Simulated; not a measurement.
# P_F in LiF: formation energy and charge states

P on an F site (P_F) in LiF (Fm3̄m), in a supercell of 54 atoms. The total energies were computed with PBEsol. Formation energies are given with chemical potentials of the pure elements. For F that is the F-rich limit. Other conditions shift all charge states alike, by an amount that depends on the compounds of P too. Each straight piece belongs to one charge state, whose charge is the slope; dots mark the transition levels.

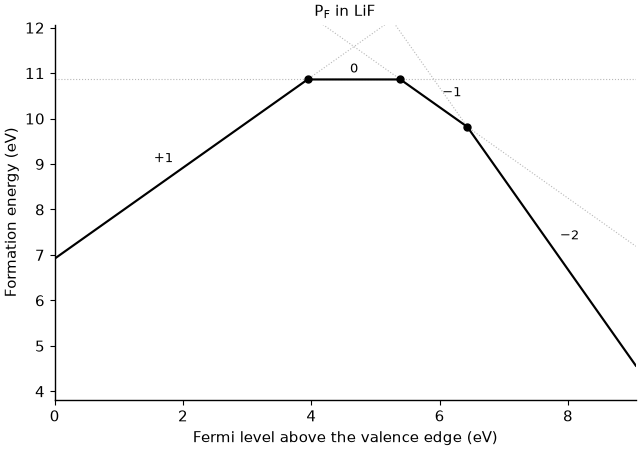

From the valence edge to the conduction edge the lowest charge state goes +1 → 0 → −1 → −2. The transition levels are ε(+1/0) = 3.94 eV, ε(0/−1) = 5.39 eV and ε(−1/−2) = 6.43 eV above the valence edge.

Charge states from +1 to −2 were run. Charged states carry corrections for the periodic images and the potential's zero, of up to 0.61 eV. The gap of 9.06 eV is that of PBEsol, which is as a rule too small; with a hybrid functional levels can move by an eV or more too. The chemical potential of P is that of the pure element; where a compound with the host's elements holds it more firmly, the true limit is lower, which raises all these energies alike and leaves the levels alone.

Wall times in the study that this comes from, which may hold more runs than are used here, all on 4 threads of Arm Neoverse V1, shared host:

| run | level | formula | atoms | charge | k-mesh | cutoff | runs | wall time |
| --- | --- | --- | --- | --- | --- | --- | --- | --- |
| relaxation of atoms | PBEsol | Li27PF26 | 54 | -2 | 1×1×1 | 420 eV | 1 | 32 s |
| relaxation of atoms | PBEsol, spin-polarised | Li27PF26 | 54 | -1 | 1×1×1 | 420 eV | 1 | 67 s |
| relaxation of atoms | PBEsol | Li27PF26 | 54 | 0 | 1×1×1 | 420 eV | 1 | 46 s |
| relaxation of atoms | PBEsol, spin-polarised | Li27PF26 | 54 | 0 | 1×1×1 | 420 eV | 1 | 57 s |
| relaxation of atoms | PBEsol, spin-polarised | Li27PF26 | 54 | +1 | 1×1×1 | 420 eV | 2 | 40 s to 1.9 min each |
| SCF and bands | PBEsol | LiF | 2 | 0 | 3×3×3 | 420 eV | 1 | 0.6 s |
| SCF, from a saved state | PBEsol | Li27PF26 | 54 | -2 | 2×2×2 | 420 eV | 1 | 24 s |
| SCF, from a saved state | PBEsol | Li27PF26 | 54 | 0 | 2×2×2 | 420 eV | 5 | 26 to 37 s each |
| SCF and fields at the nuclei, from a saved state | PBEsol, spin-polarised | Li27PF26 | 54 | -1 | 2×2×2 | 420 eV | 1 | 64 s |
| SCF and fields at the nuclei, from a saved state | PBEsol, spin-polarised | Li27PF26 | 54 | 0 | 2×2×2 | 420 eV | 1 | 65 s |
| SCF and fields at the nuclei, from a saved state | PBEsol, spin-polarised | Li27PF26 | 54 | +1 | 2×2×2 | 420 eV | 2 | 61 to 75 s each |
| SCF and bands | PBEsol | LiF | 2 | 0 | 6×6×6 | 420 eV | 1 | 0.68 s |
| place-levels (post-processing) | PBEsol | Li27PF26 | 54 | 0 | – | – | 1 | 0.63 s |

Each time is that of one step. Some steps read the files of earlier runs, which need not all be listed here.
